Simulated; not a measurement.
# ZrCo3B2: relaxation and properties, part 3 of 3

This session takes ZrCo3B2 and sets out to find the equilibrium cell and see whether it has a gap, which orbitals make up the states near it and how charge is shared.

DFT PBEsol, scalar-relativistic, plane waves, PAW. Earlier steps stand in the parts before.

## Step 5: Electronic structure at the relaxed geometry

The input, input.yaml:

```yaml
crystal:
  lattice:
    - [4.7949437329, 0.0, 0.0]
    - [-2.3974718664, 4.1525430824, 0.0]
    - [0.0, 0.0, 3.0224249339]
  atoms:
    - { symbol: Zr, position: [0.0, 0.0, 0.0] }
    - { symbol: Co, position: [0.5, 0.0, 0.5] }
    - { symbol: Co, position: [0.5, 0.5, 0.5] }
    - { symbol: Co, position: [0.0, 0.5, 0.5] }
    - { symbol: B, position: [0.3333333333, 0.6666666667, 0.0] }
    - { symbol: B, position: [0.6666666667, 0.3333333333, 0.0] }
basis:
  ecutwfc: 420
kpoints:
  mp_grid: { grid: [12, 12, 12] }
  band_path:
    path:
      - [[0.0, 0.0, 0.0], [0.5, 0.0, 0.0], [0.33333333, 0.33333333, 0.0], [0.0, 0.0, 0.0], [0.0, 0.0, 0.5], [0.5, 0.0, 0.5], [0.33333333, 0.33333333, 0.5], [0.0, 0.0, 0.5]]
      - [[0.5, 0.0, 0.5], [0.5, 0.0, 0.0]]
      - [[0.33333333, 0.33333333, 0.5], [0.33333333, 0.33333333, 0.0]]
    npoints: 14
hamiltonian:
  xc: pbesol
scf:
  occupations: { method: gaussian, width: 0.1 }
  n_extra_bands: 15
output:
  forces: true
  stress: true
  eigenvalues: true
  populations: true
  dos: { projected: true, de: 0.02, nscf_kmesh: { grid: [18, 18, 18] } }
  bader: true
```

Started as:

```sh
dft run input.yaml --threads 1 --pin off --max-ram 2560MiB --backend cpu --events-out ev --progress --plain --runs-dir out
```

The program printed:

```text
Warning: RAYON_NUM_THREADS=1 ignored (pool sized by the plan → 1); use --threads N
scf.n_extra_bands = 15 over 35 filled bands (N_el = 69.0): the run solves 50 bands
Engine: dft, aarch64-unknown-linux-gnu
Pseudopotentials: kind: paw
Pseudopotential: Zr, paw, valence charge 12, recommended cutoff 420 eV (normal), Zr.paw
Pseudopotential: Co, paw, valence charge 17, recommended cutoff 420 eV (normal), Co.paw
Pseudopotential: B, paw, valence charge 3, recommended cutoff 420 eV (normal), B.paw
Functional definition: PBEsol
  exchange = pbesol_x
  correlation = pbesol_c
Crystal: 6 atoms, lattice volume = 60.180 Å³
Basis set: ecut = 420 eV, 1163 PW (Γ), exchange–correlation on 72×72×48 points (8 copies of the dense FFT grid, shifted against one another)
Bands: 50, of which v1, the nominal top of the filled ones, is band 35 counted from 1 (34 counted from 0)
Symmetry: 24 space group operations
Space group: P6/mmm (ITA 191), of the structure as read, at distance tolerance 3.9e-5 Å
k-points: 133 of 1728
Non-local potential: Zr, projectors of the file, l = 0: 3, l = 1: 2, l = 2: 2, l = 3: 2
Non-local potential: Co, projectors of the file, l = 0: 3, l = 1: 2, l = 2: 3, l = 3: 1
Non-local potential: B, projectors of the file, l = 0: 2, l = 1: 2, l = 2: 1
PAW form: soft (Blöchl's): semilocal exchange-correlation on the pseudo side does not see the compensation charge
PAW frozen core: Zr, regenerated for the run's functional, and the local potential with it (the file was generated under x = pbe(κ = 0.804, μ = 0.2195149727645171), c = pbe(β = 0.06672455060314922))
PAW frozen core: Co, regenerated for the run's functional, and the local potential with it (the file was generated under x = pbe(κ = 0.804, μ = 0.2195149727645171), c = pbe(β = 0.06672455060314922))
PAW frozen core: B, regenerated for the run's functional, and the local potential with it (the file was generated under x = pbe(κ = 0.804, μ = 0.2195149727645171), c = pbe(β = 0.06672455060314922))
PAW one-centre angular grid: Zr, 590 points (default); XC on 64 Gauss nodes
PAW one-centre angular grid: Co, 590 points (default); XC on 64 Gauss nodes
PAW one-centre angular grid: B, 110 points (default); XC on 64 Gauss nodes
Initial density: superposition of atomic densities (neutral atoms: chi_scale 0, normalization atom), corrected by the library's trained network
Initial wavefunctions: pseudopotential atomic-orbital guess
Functional: x = pbesol(κ = 0.804, μ = 0.12345679012345678), c = pbesol(β = 0.046)
SCF iter   1: F=—  HF=-19716.828714 eV  |F-HF|=—  |Δ(HF+E_count)|=         —  Δρ=1.63e-2  dr2=8.90e-2  ethr=1.77e-3  ⟨swp⟩=5.5  Hψ=23695  notcnv=0  defer=275
preconditioner: auto → Kerker (q_TF=auto, 2.791 Å⁻¹)  [metal: Δε(μ)=0.030 eV  Ē_g=12.548 eV  σ=0.100 eV  W_gap=0.17  n_scr=26 (ndim 8)  ℏωp=31.4 eV  f_vac=0.000  D(μ)=2.87/eV (n_scr^D=26)]
SCF iter   2: F=—  HF=-19716.816081 eV  |F-HF|=—  |Δ(HF+E_count)|=   1.26e-2  Δρ=4.89e-3  dr2=8.32e-3  ethr=1.29e-4  ⟨swp⟩=2.6  Hψ=10121  notcnv=0  defer=598
SCF iter   3: F=—  HF=-19716.814407 eV  |F-HF|=—  |Δ(HF+E_count)|=   1.67e-3  Δρ=1.09e-3  dr2=5.84e-4  ethr=1.21e-5  ⟨swp⟩=2.6  Hψ=10019  notcnv=0  defer=598
SCF iter   4: F=—  HF=-19716.814179 eV  |F-HF|=—  |Δ(HF+E_count)|=   2.28e-4  Δρ=2.68e-4  dr2=3.99e-5  ethr=8.46e-7  ⟨swp⟩=2.0  Hψ=7842  notcnv=0  defer=598
SCF iter   5: F=—  HF=-19716.814187 eV  |F-HF|=—  |Δ(HF+E_count)|=   7.92e-6  Δρ=1.09e-4  dr2=3.97e-6  ethr=5.78e-8  ⟨swp⟩=2.3  Hψ=8635  notcnv=0  defer=598
SCF iter   6: F=—  HF=-19716.814187 eV  |F-HF|=—  |Δ(HF+E_count)|=   6.42e-7  Δρ=2.02e-5  dr2=1.56e-7  ethr=5.76e-9  ⟨swp⟩=2.0  Hψ=7932  notcnv=0  defer=598
SCF iter   7: F=—  HF=-19716.814187 eV  |F-HF|=—  |Δ(HF+E_count)|=   1.21e-7  Δρ=1.38e-5  dr2=1.11e-7  ethr=1.45e-10  ⟨swp⟩=8.8  Hψ=29230  notcnv=0
SCF iter   8: F=-19716.814187 eV  HF=-19716.814187 eV  |F-HF|=1.16e-9  |Δ(HF+E_count)|=   1.09e-8  Δρ=2.37e-6  dr2=2.06e-9  ethr=1.45e-10  ⟨swp⟩=3.2  Hψ=16458  notcnv=0
SCF 1 converged in 8 iterations: F = -19716.814187 eV  dr2 = 2.06e-9
NSCF: frozen V_eff on 129 k-points
NSCF: frozen V_eff on 370 k-points
SCF converged after 8 iterations
Free energy (F): -19716.814187 eV
Harris-Foulkes:  -19716.814187 eV  (|F-HF|=1.16e-9)
Internal energy: -19716.800258 eV  (E = F + TS)
E sigma→0 (E₀):  -19716.807222 eV
Entropy (-TS):   -0.013929 eV (-2.321 meV/atom)
Fermi energy:    18.083845 eV
--- Per-component energies (eV) ---
  E_band       = -746.951622
  E_kinetic    = 1808.205391
  E_local      = -10425.308124  (includes V_loc(G=0)·N_el)
  E_nonlocal   = 1463.350935
  E_hartree    = 4421.666557
  E_xc         = -705.837558
  E_vxc        = -890.975888  (∫ρ·V_xc dr)
  E_paw        = -7496.153899  (= ΣΔE_a)
  E_vpaw       = -1545.553901  (= ΣTr[D̂ρ^β])
  E_aug_tail   = 0.000210  (compensation charges beyond the density's cutoff)
  E_ewald      = -8783.484171
  E_core_change = 0.760400  (= ΣΔE_core)
  E_smearing   = -0.013929  (= −TS)
  E_closure    = -0.000000  (closes the sum)
  Σ components = -19716.814187   (vs F -19716.814187, Δ=0.00e0)
--- Forces (eV/Å), atoms counted from 1 ---
  atom   1  Zr     0.00000000     0.00000000     0.00000000
  atom   2  Co    -0.00000000    -0.00000000     0.00000000
  atom   3  Co    -0.00000000    -0.00000000     0.00000000
  atom   4  Co     0.00000000     0.00000000     0.00000000
  atom   5  B     -0.00000000     0.00000000     0.00000000
  atom   6  B      0.00000000     0.00000000     0.00000000
  max |Σ_I F_I| component: 3.70e-17 eV/Å
--- Stress (GPa, compression-positive) ---
        0.016535       0.000000       0.000000
        0.000000       0.016535       0.000000
        0.000000       0.000000       0.015845
  P = ⅓ Tr σ = 0.0163 GPa (0.163 kbar)
--- Band table (eV; the first three rows and the last of 133) ---
  k-point 0: bands = ["-76.6750", "-76.6284", "-76.6284", "-40.4809", "-40.1997", "-40.1997", "-40.0767", "-40.0326", "-40.0326", "-39.9206", "-39.9206", "-39.8239", "-30.6008", "-8.7015", "-8.7015", "-8.2678", "6.5931", "11.7939", "11.7939", "12.2346", "13.1839", "13.4278", "13.8840", "15.1462", "15.1462", "15.7428", "15.7428", "17.1117", "17.1117", "17.2250", "17.2250", "17.3359", "17.3359", "17.5497", "18.5235", "18.6101", "18.8120", "19.5838", "19.5838", "22.3104", "22.3104", "24.1662", "24.1662", "25.6996", "25.6996", "25.8495", "26.6291", "29.9752", "30.5281", "31.7194"]
  k-point 1: bands = ["-76.6749", "-76.6283", "-76.6283", "-40.4808", "-40.1995", "-40.1995", "-40.0784", "-40.0342", "-40.0342", "-39.9205", "-39.9205", "-39.8238", "-30.5944", "-8.6950", "-8.6950", "-8.3308", "6.7039", "11.9064", "11.9064", "11.9966", "13.4656", "13.5349", "13.8043", "15.1665", "15.1665", "15.5579", "15.5579", "17.0762", "17.0762", "17.1275", "17.1275", "17.5239", "17.5455", "17.5455", "18.3561", "18.6107", "18.9771", "19.5151", "19.5151", "22.1050", "22.1050", "24.1268", "24.1268", "25.8294", "26.0550", "26.2126", "26.2126", "30.5832", "30.5832", "30.6961"]
  k-point 2: bands = ["-76.6746", "-76.6281", "-76.6281", "-40.4804", "-40.1991", "-40.1991", "-40.0830", "-40.0383", "-40.0383", "-39.9201", "-39.9201", "-39.8236", "-30.5770", "-8.6771", "-8.6771", "-8.4997", "7.0304", "11.6001", "12.2365", "12.2365", "13.4264", "13.9254", "13.9880", "15.1636", "15.1636", "15.2193", "15.2193", "16.9321", "16.9321", "17.1716", "17.1716", "17.4545", "17.6549", "17.6549", "17.9362", "18.6122", "19.3003", "19.3003", "19.5125", "21.9422", "21.9422", "24.0151", "24.0151", "25.0016", "25.7653", "27.3183", "27.3183", "28.9355", "28.9355", "30.9699"]
  k-point 132: bands = ["-76.6504", "-76.6504", "-76.6271", "-40.3276", "-40.3276", "-40.1660", "-40.0784", "-40.0784", "-40.0555", "-39.9509", "-39.8821", "-39.8821", "-30.5054", "-9.1374", "-8.6067", "-8.6067", "10.4729", "10.4729", "12.1072", "12.1072", "12.8765", "14.5449", "14.5449", "14.5754", "14.5754", "15.4109", "15.6042", "16.6697", "16.8414", "16.8414", "16.9117", "16.9117", "17.2047", "17.2047", "17.5876", "18.0157", "19.0839", "20.9498", "20.9498", "20.9933", "20.9933", "23.4795", "24.1302", "24.4702", "24.4702", "28.3021", "28.5370", "28.5370", "29.0041", "31.5086"]
--- Löwdin populations: 6 sites ---
  site symbol       q [e]
     0     Zr     11.5899
     1     Co     16.4416
     2     Co     16.4416
     3     Co     16.4416
     4      B      3.8172
     5      B      3.8172
  spilling = 0.006536 (of n_electrons = 69.000000)
--- Bader charges: 6 sites ---
  site symbol  charge [e]  shift [e]
     0     Zr      1.5985     0.0000
     1     Co     -0.2982     0.0122
     2     Co     -0.2982     0.0122
     3     Co     -0.2982     0.0122
     4      B     -0.3519     0.0183
     5      B     -0.3519     0.0183
  estimated error of the sums over rays = 8.7e-4 e
```

Wall time 2.4 min (1 thread of Arm Neoverse V1, shared host); peak memory 0.8 GiB.

Per atom:

```csv
atom,Löwdin electrons,Bader charge (e),Bader volume (Å³)
Zr1,11.59,+1.60,12.6
Co2,16.44,-0.30,10.7
Co3,16.44,-0.30,10.7
Co4,16.44,-0.30,10.7
B5,3.82,-0.35,7.7
B6,3.82,-0.35,7.7
```

The Löwdin counts miss 0.45 of the 69 electrons, which the atomic orbitals do not span, so they are no charges.

From bands.tsv, the levels nearest the Fermi level at the path's corners, in eV from the Fermi level:

| point | band 32 | band 33 | band 34 | band 35 | band 36 | band 37 | band 38 | band 39 |
| --- | --- | --- | --- | --- | --- | --- | --- | --- |
| Γ | -0.75 | -0.75 | -0.53 | 0.44 | 0.53 | 0.73 | 1.50 | 1.50 |
| M | -1.36 | -0.74 | -0.63 | -0.11 | 0.81 | 1.41 | 2.17 | 3.34 |
| K | -1.28 | -1.09 | -0.50 | -0.04 | 1.02 | 1.02 | 2.92 | 2.92 |
| Γ | -0.75 | -0.75 | -0.53 | 0.44 | 0.53 | 0.73 | 1.50 | 1.50 |
| A | -1.14 | -0.90 | -0.72 | -0.72 | -0.41 | -0.41 | 0.54 | 4.32 |
| L | -1.02 | -0.79 | -0.66 | -0.46 | -0.15 | 1.07 | 2.17 | 2.77 |
| H | -1.17 | -0.88 | -0.88 | -0.50 | -0.07 | 1.00 | 2.87 | 2.87 |
| A | -1.14 | -0.90 | -0.72 | -0.72 | -0.41 | -0.41 | 0.54 | 4.32 |
| L | -1.02 | -0.79 | -0.66 | -0.46 | -0.15 | 1.07 | 2.17 | 2.77 |
| M | -1.36 | -0.74 | -0.63 | -0.11 | 0.81 | 1.41 | 2.17 | 3.34 |
| H | -1.17 | -0.88 | -0.88 | -0.50 | -0.07 | 1.00 | 2.87 | 2.87 |
| K | -1.28 | -1.09 | -0.50 | -0.04 | 1.02 | 1.02 | 2.92 | 2.92 |

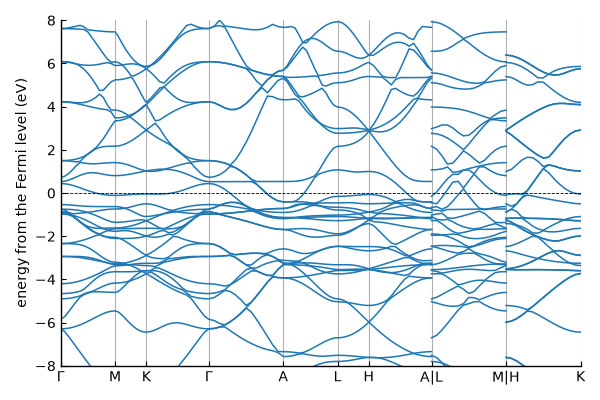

Bands along the path. Deeper bands lie below the window drawn.

States per cell in windows of 1 eV, from dos.tsv and pdos.tsv (zero at the Fermi level):

| from | to | total | Zr 4d | Co 3d | B 2p |
| --- | --- | --- | --- | --- | --- |
| -8 | -7 | 1.29 | 0.10 | 0.38 | 0.12 |
| -7 | -6 | 0.70 | 0.06 | 0.18 | 0.28 |
| -6 | -5 | 2.09 | 0.14 | 0.73 | 0.85 |
| -5 | -4 | 3.92 | 0.23 | 2.08 | 1.12 |
| -4 | -3 | 6.99 | 0.72 | 4.50 | 1.36 |
| -3 | -2 | 5.88 | 0.54 | 4.56 | 0.47 |
| -2 | -1 | 7.68 | 0.69 | 6.26 | 0.35 |
| -1 | 0 | 5.72 | 0.34 | 4.86 | 0.31 |
| 0 | 1 | 3.40 | 0.90 | 1.90 | 0.37 |
| 1 | 2 | 3.75 | 1.03 | 1.79 | 0.64 |
| 2 | 3 | 1.63 | 0.77 | 0.44 | 0.30 |
| 3 | 4 | 3.04 | 1.64 | 0.58 | 0.62 |
| 4 | 5 | 1.98 | 0.70 | 0.33 | 0.49 |
| 5 | 6 | 3.40 | 1.00 | 0.42 | 1.27 |

A further 35 or so states lie below the table's range.

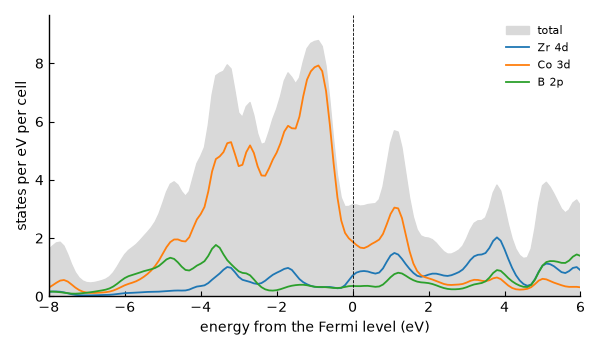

Total and projected density of states, smoothed over about 0.40 eV.

## Step 6: Summary of results

What follows sums up all 3 parts. Changes of volume or cell count from the first structure of part 1.

```
                                                               quantity                                                                       value
                                                           relaxed cell  a = 4.795 Å, b = 4.795 Å, c = 3.022 Å, α = 90.00°, β = 90.00°, γ = 120.00°
                                                   space group (0.01 Å)                                                            P6/mmm (No. 191)
                                                                 volume                                                               10.03 Å³/atom
formation energy (elements from runs with the same settings, not shown)                                                               -0.64 eV/atom
                                                                    gap                                                                none (metal)
                                              states at the Fermi level                                                        3.54 per eV per cell
                                                          Bader charges                                               Zr +1.60, Co -0.30, B -0.35 e
```

What this shows: Relaxation lowered the volume by 3.4 %. That is more than thermal expansion of the reported cell explains. It comes out metallic. Of the projected weight within 0.25 eV of the Fermi level, the largest part is Co 3d (62 %) and Zr 4d (22 %). Bader charges go up to 1.6 e. A spin-polarised run here lost its starting moments, which speaks against magnetism, though one start doesn't rule it out.
